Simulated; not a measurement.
Geometry relaxation, with input and output: SiH3F

The run: geometry relaxation of SiH3F. Method and program: RKS PBE0-D4/def2-TZVP.

Figures and captions count atoms from 1; the log counts them from 0 in places.

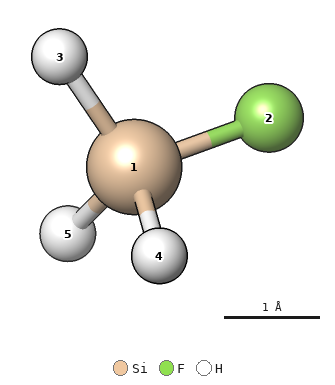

**Figure 1.** The input geometry (ball-and-stick view, seen at a tilt; atoms are numbered from 1 in the order of the input). Bond lengths as drawn: F–Si 1.60 Å and H–Si 1.48 Å.

Input
```yaml
crystal:
  periodic: [false, false, false]
  atoms:
    - {symbol: Si, position_ang: [0.296609, 0.242605, 1.922119]}
    - {symbol: F, position_ang: [-1.254886, 0.209139, 1.522726]}
    - {symbol: H, position_ang: [0.919214, -1.044175, 1.536874]}
    - {symbol: H, position_ang: [0.368458, 0.429633, 3.392156]}
    - {symbol: H, position_ang: [0.946387, 1.377114, 1.227414]}
basis:
  gaussian: {orbitals: def2-TZVP}
hamiltonian: {xc: pbe0, dispersion: d4}
relax: {f_tol: 0.005, max_steps: 200}
```

Hardware: 4 threads of Intel Xeon, 31 GiB of memory available, shared host.

Command:
```bash
dft run in.yaml --threads 4 --pin off --events-out ev --progress --plain --max-ram 9574MiB
```

The program's output
```
Functional definition: PBE0
  name "PBE0"
  cite "Adamo & Barone, J. Chem. Phys. 110, 6158 (1999) doi:10.1063/1.478522"
  cite "Perdew, Burke & Ernzerhof, Phys. Rev. Lett. 77, 3865 (1996) doi:10.1103/PhysRevLett.77.3865"
  parent pbe
  parameter a = 0.25
  parameter kappa = 0.804
  parameter beta = 0.06672455060314922
  exchange = (1 - a)*pbe_x(kappa = kappa, mu = beta*pi^2/3) + a*exact_x
  correlation = pbe_c(beta = beta)
556 factors; their error is unknown
mean field evaluation 1: about -10638.8749 eV, gradient 3.0e1 eV
mean field evaluation 2: about -10637.2711 eV, gradient 4.6e1 eV
mean field evaluation 4: about -10640.1037 eV, gradient 4.5e-1 eV
mean field evaluation 8: about -10640.1481 eV, gradient 3.5e-3 eV
mean field -10640.14806458 eV, -391.0182292219 hartree, gradient 4.3e-5 eV, S^2 0.000000; 0 other end points of the search recorded, 0 dependent functions left out
the calculation of the forces begins
reference -10640.14808897 eV, -391.0182301182 hartree; 13, 13 occupied and 73, 73 virtual orbitals, 556 factors
relax step   1: F+E_penalty+E_count = -10640.18650537 eV  Δ(F+E_penalty+E_count) = +0.000e0 eV  max|allowed force component| = 1.715e-1 eV/Å  Δτ_max = 0.0000 Å  (20 SCF iters, accepted)
these checks for a lower state are left out or cut short: starts, cluster_reference, orbital_swaps, neighbouring_geometries, increment
556 factors; their error is unknown
mean field evaluation 16: about -10640.1495 eV, gradient 2.2e-5 eV
mean field -10640.14948360 eV, -391.0182813701 hartree, gradient 1.8e-5 eV, S^2 0.000000; 0 other end points of the search recorded, 0 dependent functions left out
the calculation of the forces begins
reference -10640.14950800 eV, -391.0182822666 hartree; 13, 13 occupied and 73, 73 virtual orbitals, 556 factors
relax step   2: F+E_penalty+E_count = -10640.18792625 eV  Δ(F+E_penalty+E_count) = -1.421e-3 eV  max|allowed force component| = 5.379e-2 eV/Å  Δτ_max = 0.0104 Å  (23 SCF iters, accepted)
these checks for a lower state are left out or cut short: starts, cluster_reference, orbital_swaps, neighbouring_geometries, increment
556 factors; their error is unknown
mean field -10640.14966847 eV, -391.0182881638 hartree, gradient 1.3e-5 eV, S^2 0.000000; 0 other end points of the search recorded, 0 dependent functions left out
the calculation of the forces begins
reference -10640.14969286 eV, -391.0182890599 hartree; 13, 13 occupied and 73, 73 virtual orbitals, 556 factors
relax step   3: F+E_penalty+E_count = -10640.18811358 eV  Δ(F+E_penalty+E_count) = -1.873e-4 eV  max|allowed force component| = 9.698e-3 eV/Å  Δτ_max = 0.0050 Å  (20 SCF iters, accepted)
these checks for a lower state are left out or cut short: starts, cluster_reference, orbital_swaps, neighbouring_geometries, increment
556 factors; their error is unknown
mean field -10640.14967718 eV, -391.0182884840 hartree, gradient 3.4e-5 eV, S^2 0.000000; 0 other end points of the search recorded, 0 dependent functions left out
the calculation of the forces begins
reference -10640.14970157 eV, -391.0182893802 hartree; 13, 13 occupied and 73, 73 virtual orbitals, 556 factors
relax step   4: F+E_penalty+E_count = -10640.18812326 eV  Δ(F+E_penalty+E_count) = -9.675e-6 eV  max|allowed force component| = 2.043e-3 eV/Å  Δτ_max = 0.0006 Å  (16 SCF iters, accepted)
556 factors; their error is unknown
mean field evaluation 32: about -10638.8776 eV, gradient 3.0e1 eV
```

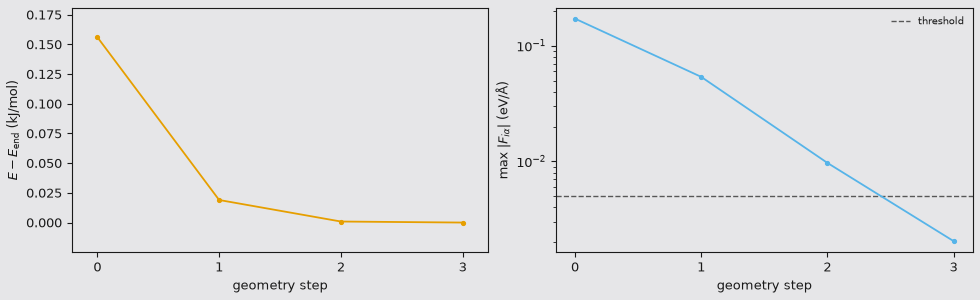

**Figure 2.** Progress of the relaxation, step by step (the first geometry is step 0 here and step 1 in the log). After 3 geometry steps the energy has fallen by 0.16 kJ/mol. Largest force component: 0.17 eV/Å at the start, 0.002 eV/Å at the end. The largest move after the best rigid fit is that of F2, 0.011 Å. By element the largest moves are F 0.011 Å, H 0.009 Å, Si 0.009 Å. (Atoms are counted from 1 in the order of the input.)

```
mean field -10640.14967718 eV, -391.0182884840 hartree, gradient 3.4e-5 eV, S^2 0.000000; 1 other end points of the search recorded, 0 dependent functions left out
the calculation of the forces begins
reference -10640.14970157 eV, -391.0182893802 hartree; 13, 13 occupied and 73, 73 virtual orbitals, 556 factors
Total energy: -10640.18814765 eV, -391.0197022475 hartree
Atom 0 at     0.294159     0.243774     1.930825 Å, force    -0.002043    -0.000049    -0.000554 eV/Å
Atom 1 at    -1.249677     0.207712     1.512562 Å, force     0.000376     0.000009     0.000101 eV/Å
Atom 2 at     0.914533    -1.041986     1.534085 Å, force     0.000677    -0.000923    -0.000219 eV/Å
Atom 3 at     0.375025     0.430405     3.398503 Å, force     0.000293     0.000139     0.001116 eV/Å
Atom 4 at     0.941742     1.374410     1.225314 Å, force     0.000697     0.000824    -0.000443 eV/Å
Dipole moment:     0.255073     0.005958     0.069106 e Å
```

Trajectory as extended XYZ (Å, eV, eV/Å), 4 frames, from step=1 to step=4
```
5
Properties=species:S:1:pos:R:3:forces:R:3 step=1 energy=-10640.18650
Si    0.2966    0.2426    1.9221   -0.1259   0.0242   0.1715
F    -1.2549    0.2091    1.5227    0.1024  -0.0082  -0.0524
H     0.9192   -1.0442    1.5369   -0.0070  -0.0106  -0.0453
H     0.3685    0.4296    3.3922    0.0372  -0.0039  -0.0277
H     0.9464    1.3771    1.2274   -0.0067  -0.0014  -0.0461
5
Properties=species:S:1:pos:R:3:forces:R:3 step=2 energy=-10640.18793
Si    0.2944    0.2439    1.9322   -0.0537  -0.0009  -0.0134
F    -1.2514    0.2080    1.5147    0.0538   0.0005   0.0092
H     0.9170   -1.0389    1.5307   -0.0054  -0.0163   0.0131
H     0.3717    0.4307    3.4008    0.0102  -0.0023  -0.0175
H     0.9441    1.3705    1.2228   -0.0049   0.0191   0.0087
5
Properties=species:S:1:pos:R:3:forces:R:3 step=3 energy=-10640.18811
Si    0.2939    0.2438    1.9308    0.0038   0.0000   0.0007
F    -1.2496    0.2077    1.5126   -0.0095  -0.0002  -0.0025
H     0.9145   -1.0414    1.5343    0.0031  -0.0090  -0.0029
H     0.3752    0.4303    3.3980   -0.0006   0.0012   0.0097
H     0.9417    1.3739    1.2257    0.0033   0.0079  -0.0050
5
Properties=species:S:1:pos:R:3:forces:R:3 step=4 energy=-10640.18812
Si    0.2942    0.2438    1.9308   -0.0020   0.0000  -0.0006
F    -1.2497    0.2077    1.5126    0.0004   0.0000   0.0001
H     0.9145   -1.0420    1.5341    0.0007  -0.0009  -0.0002
H     0.3750    0.4304    3.3985    0.0003   0.0001   0.0011
H     0.9417    1.3744    1.2253    0.0007   0.0008  -0.0004
```

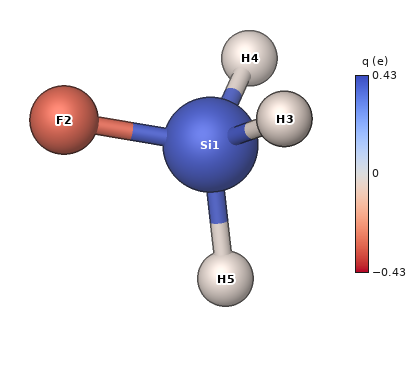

**Figure 3.** Mulliken charges, as the colour of each atom (ball-and-stick view, seen at a tilt; atoms are numbered from 1 in the order of the input; Mulliken charges depend strongly on the basis). By element: Si +0.41, F −0.32 and H −0.03 e.

Summary

- outcome: converged
- total energy: −10640.1881 eV
- mean-field energy: −10640.1497 eV
- dispersion energy: −0.0384 eV
- SCF solution under orbital rotations: stable
- largest force (length of the vector) at the end: 0.002 eV/Å
- dipole moment: 1.27 D
- wall time: 1.2 s (CPU time 3.8 s)
- peak memory: 0.63 GiB
